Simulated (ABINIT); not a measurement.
## Run report: KTaO3, optical-spectrum calculation (part 1 of 2)

System: KTaO3 (Pm-3m, 5 atoms in the cell).
Method: Kohn-Sham DFT of a periodic cell, LDA, PseudoDojo NC SR LDA v0.4.1 standard, no spin polarisation (ABINIT 10.8.3).

The structure derives from an entry of the Crystallography Open Database.

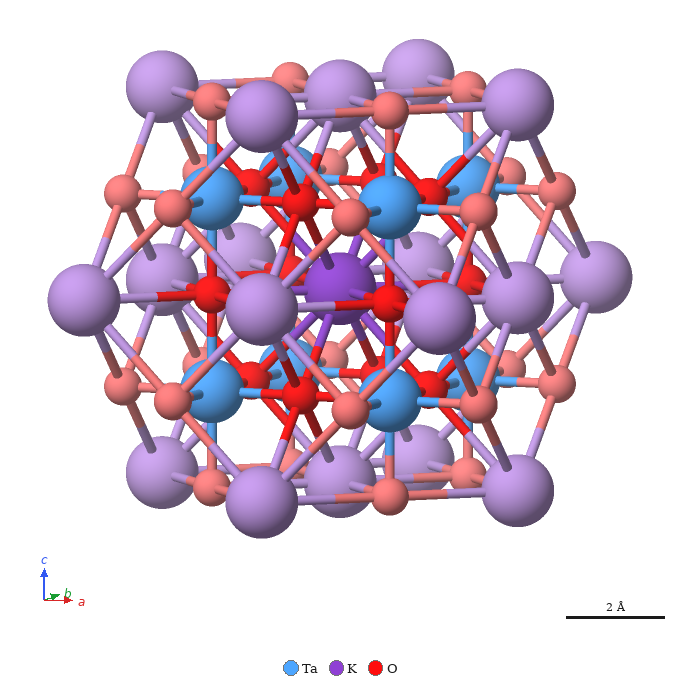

**Figure 1.** The structure (ball-and-stick view of the cell of the calculation, seen slightly off an axis; neighbours outside the cell are drawn fainter).

## Input
```
ndtset 3

pp_dirpath "./"
pseudos "Ta.upf, K.upf, O.upf"

acell 3*1.0 Angstrom
rprim
     3.9883000000     0.0000000000     0.0000000000
     0.0000000000     3.9883000000     0.0000000000
     0.0000000000     0.0000000000     3.9883000000
ntypat 3
znucl 73 19 8
natom 5
typat 1 2 3 3 3
xred
            0.0            0.0            0.0
            1/2            1/2            1/2
            0.0            0.0            1/2
            0.0            1/2            0.0
            1/2            0.0            0.0

ecut 35.0

ngkpt 8 8 8
nshiftk 1
shiftk 0.5 0.5 0.5
istwfk *1

ixc 7

occopt 1

nstep 80
diemac 6.0

iomode 3
prteig 0
prtebands 0

nband1 20
tolvrs1 1.0e-12
prtden1 1
prtwf1 0
kptopt1 1

iscf2 -2
getden2 1
nband2 30
nbdbuf2 4
tolwfr2 1.0e-12
nstep2 120
prtden2 0
kptopt2 1

optdriver3 8
wfk_task3 "wfk_optics_fullbz"
getwfk3 2
nband3 26
kptopt3 1
prtevk3 1
inclvkb3 2
```

## File optic.abi
```
&FILES
 ddkfile_1 = 'runo_DS3_1_EVK.nc',
 ddkfile_2 = 'runo_DS3_2_EVK.nc',
 ddkfile_3 = 'runo_DS3_3_EVK.nc',
 wfkfile = 'runo_DS3_WFK.nc'
/
&PARAMETERS
 broadening = 0.007350,
 domega = 0.002,
 maxomega = 0.8,
 scissor = 0.000000,
 tolerance = 0.002
/
&COMPUTATIONS
 num_lin_comp = 1,
 lin_comp = 11,
 num_nonlin_comp = 0
/
```

Run on 1 thread of Arm Neoverse V2, 24 GiB of memory available, shared host.

Run as:
```bash
abinit run.abi > log 2>&1
optic optic.abi > optic.log 2>&1
```

## What the program printed
```
.Version 10.8.3 of ABINIT
 DATASET    1 : space group Pm -3 m (#221); Bravais cP (primitive cubic)
================================================================================
 Values of the parameters that define the memory need for DATASET  1.
     intxc =       0    ionmov =       0      iscf =       7    lmnmax =       8
     lnmax =       8     mgfft =      45  mpssoang =       4    mqgrid =    3001
     natom =       5  nloc_mem =       1    nspden =       1   nspinor =       1
    nsppol =       1      nsym =      48    n1xccc =    2501    ntypat =       3
    occopt =       1   xclevel =       1
       mpw =        4254          nfft =       91125          nkpt =          20
================================================================================
================================================================================

 DATASET    2 : space group Pm -3 m (#221); Bravais cP (primitive cubic)
================================================================================
 Values of the parameters that define the memory need for DATASET  2.
     intxc =       0    ionmov =       0      iscf =      -2    lmnmax =       8
     lnmax =       8     mgfft =      45  mpssoang =       4    mqgrid =    3001
     natom =       5  nloc_mem =       1    nspden =       1   nspinor =       1
    nsppol =       1      nsym =      48    n1xccc =    2501    ntypat =       3
    occopt =       1   xclevel =       1
       mpw =        4254          nfft =       91125          nkpt =          20
================================================================================
================================================================================

 DATASET    3 : space group Pm -3 m (#221); Bravais cP (primitive cubic)
================================================================================
 Values of the parameters that define the memory need for DATASET  3.
     intxc =       0    ionmov =       0      iscf =       7    lmnmax =       8
     lnmax =       8     mgfft =      45  mpssoang =       4    mqgrid =    3001
     natom =       5  nloc_mem =       1    nspden =       1   nspinor =       1
    nsppol =       1      nsym =      48    n1xccc =    2501    ntypat =       3
    occopt =       1   xclevel =       1
       mpw =        4254          nfft =       91125          nkpt =          20
================================================================================
================================================================================

--------------------------------------------------------------------------------
------------- Echo of variables that govern the present computation ------------
--------------------------------------------------------------------------------
 -outvars: echo values of preprocessed input variables --------
            acell      1.8897261259E+00  1.8897261259E+00  1.8897261259E+00 Bohr
              amu      1.80947900E+02  3.90983000E+01  1.59994000E+01
           diemac      6.00000000E+00
             ecut      3.50000000E+01 Hartree
           getden1          0
           getden2          1
           getden3          0
           getwfk1          0
           getwfk2          0
           getwfk3          2
             iscf1          7
             iscf2         -2
             iscf3          7
              ixc           7
           jdtset        1    2    3
         kptrlatt        8    0    0      0    8    0      0    0    8
          kptrlen      6.02943577E+01
            natom           5
            nband1         20
            nband2         30
            nband3         26
           nbdbuf1          0
           nbdbuf2          4
           nbdbuf3          0
           ndtset           3
            ngfft          45      45      45
             nkpt          20
            nstep1         80
            nstep2        120
            nstep3         80
             nsym          48
           ntypat           3
        optdriver1          0
        optdriver2          0
        optdriver3          8
           prtden1          1
           prtden2          0
           prtden3          1
        prtebands           0
           prteig           0
           prtevk1          0
           prtevk2          0
           prtevk3          1
            prtwf1          0
            prtwf2          1
            prtwf3          1
            rprim      3.9883000000E+00  0.0000000000E+00  0.0000000000E+00
                       0.0000000000E+00  3.9883000000E+00  0.0000000000E+00
                       0.0000000000E+00  0.0000000000E+00  3.9883000000E+00
           shiftk      5.00000000E-01  5.00000000E-01  5.00000000E-01
          spgroup         221
           tolvrs1     1.00000000E-12
           tolvrs2     0.00000000E+00
           tolvrs3     0.00000000E+00
           tolwfr1     0.00000000E+00
           tolwfr2     1.00000000E-12
           tolwfr3     0.00000000E+00
            typat      1  2  3  3  3
         wfk_task1          0
         wfk_task2          0
         wfk_task3          7
           xangst      0.0000000000E+00  0.0000000000E+00  0.0000000000E+00
                       1.9941500000E+00  1.9941500000E+00  1.9941500000E+00
                       0.0000000000E+00  0.0000000000E+00  1.9941500000E+00
                       0.0000000000E+00  1.9941500000E+00  0.0000000000E+00
                       1.9941500000E+00  0.0000000000E+00  0.0000000000E+00
            xcart      0.0000000000E+00  0.0000000000E+00  0.0000000000E+00
                       3.7683973540E+00  3.7683973540E+00  3.7683973540E+00
                       0.0000000000E+00  0.0000000000E+00  3.7683973540E+00
                       0.0000000000E+00  3.7683973540E+00  0.0000000000E+00
                       3.7683973540E+00  0.0000000000E+00  0.0000000000E+00
             xred      0.0000000000E+00  0.0000000000E+00  0.0000000000E+00
                       5.0000000000E-01  5.0000000000E-01  5.0000000000E-01
                       0.0000000000E+00  0.0000000000E+00  5.0000000000E-01
                       0.0000000000E+00  5.0000000000E-01  0.0000000000E+00
                       5.0000000000E-01  0.0000000000E+00  0.0000000000E+00
            znucl       73.00000   19.00000    8.00000

================================================================================

 chkinp: Checking input parameters for consistency, jdtset=   1.

 chkinp: Checking input parameters for consistency, jdtset=   2.

 chkinp: Checking input parameters for consistency, jdtset=   3.

================================================================================
== DATASET  1 ==================================================================

--- !DatasetInfo
iteration_state: {dtset: 1, }
dimensions: {natom: 5, nkpt: 20, mband: 20, nsppol: 1, nspinor: 1, nspden: 1, mpw: 4254, }
cutoff_energies: {ecut:  35.0, pawecutdg:  -1.0, }
electrons: {nelect:   4.00000000E+01, charge:   0.00000000E+00, occopt:   1.00000000E+00, tsmear:   1.00000000E-02, }
meta: {optdriver: 0, ionmov: 0, optcell: 0, iscf: 7, paral_kgb: 0, }
...

 Exchange-correlation functional for the present dataset will be:
  LDA: Perdew-Wang 92 LSD fit to Ceperley-Alder data - ixc=7
  J.P.Perdew and Y.Wang, PRB 45, 13244 (1992)

 Real(R)+Recip(G) space primitive vectors, cartesian coordinates (Bohr,Bohr^-1):
 R(1)=  7.5367947  0.0000000  0.0000000  G(1)=  0.1326824  0.0000000  0.0000000
 R(2)=  0.0000000  7.5367947  0.0000000  G(2)=  0.0000000  0.1326824  0.0000000
 R(3)=  0.0000000  0.0000000  7.5367947  G(3)=  0.0000000  0.0000000  0.1326824
 Unit cell volume ucvol=  4.2811462E+02 bohr^3
 Angles (23,13,12)=  9.00000000E+01  9.00000000E+01  9.00000000E+01 degrees

 getcut: wavevector=  0.0000  0.0000  0.0000  ngfft=  45  45  45
         ecut(hartree)=     35.000   => boxcut(ratio)=   2.19213

--- Pseudopotential description ------------------------------------------------
- pspini: atom type   1  psp file is ./Ta.upf
  73.00000  13.00000  180309                  znucl, zion, pspdat
12 -1012 3 -1 1432                            pspcod,pspxc,lmax,lloc,mmax
     nproj     2     2     2     2

- pspini: atom type   2  psp file is ./K.upf
  19.00000   9.00000  180309                  znucl, zion, pspdat
12 -1012 2 -1 2170                            pspcod,pspxc,lmax,lloc,mmax
     nproj     2     2     2     0

- pspini: atom type   3  psp file is ./O.upf
   8.00000   6.00000  201201                  znucl, zion, pspdat
12 -1012 2 -1 926                             pspcod,pspxc,lmax,lloc,mmax
     nproj     2     2     1     0

   1.94788114E+03                                ecore*ucvol(ha*bohr**3)
--------------------------------------------------------------------------------

================================================================================

--- !BeginCycle
iteration_state: {dtset: 1, }
solver: {iscf: 7, nstep: 80, nline: 4, wfoptalg: 0, }
tolerances: {tolvrs: 1.00E-12, }
...

     iter   Etot(hartree)      deltaE(h)  residm     vres2
 ETOT  1  -144.43534722402    -1.444E+02 2.800E-01 9.724E+02
 ETOT  2  -144.27231444466     1.630E-01 4.705E-02 1.850E+03
 ETOT  3  -144.85283256376    -5.805E-01 1.527E-02 1.324E+02
 ETOT  4  -144.87674648320    -2.391E-02 8.423E-04 3.686E+01
 ETOT  5  -144.88514941102    -8.403E-03 4.573E-05 8.837E-01
 ETOT  6  -144.88538379987    -2.344E-04 1.075E-05 2.271E-01
 ETOT  7  -144.88543383129    -5.003E-05 9.229E-07 8.222E-04
 ETOT  8  -144.88543413967    -3.084E-07 1.974E-07 3.977E-05
 ETOT  9  -144.88543416314    -2.347E-08 1.582E-08 6.005E-06
 ETOT 10  -144.88543416585    -2.709E-09 4.156E-09 1.341E-07
 ETOT 11  -144.88543416599    -1.389E-10 3.401E-10 2.288E-08
 ETOT 12  -144.88543416602    -2.791E-11 9.066E-11 1.170E-09
 ETOT 13  -144.88543416601     4.576E-12 7.299E-12 2.395E-13

 At SCF step   13       vres2   =  2.39E-13 < tolvrs=  1.00E-12 =>converged.

 Cartesian components of stress tensor (hartree/bohr^3)
  sigma(1 1)=  3.04985030E-04  sigma(3 2)=  0.00000000E+00
  sigma(2 2)=  3.04985030E-04  sigma(3 1)=  0.00000000E+00
  sigma(3 3)=  3.04985030E-04  sigma(2 1)=  0.00000000E+00
```
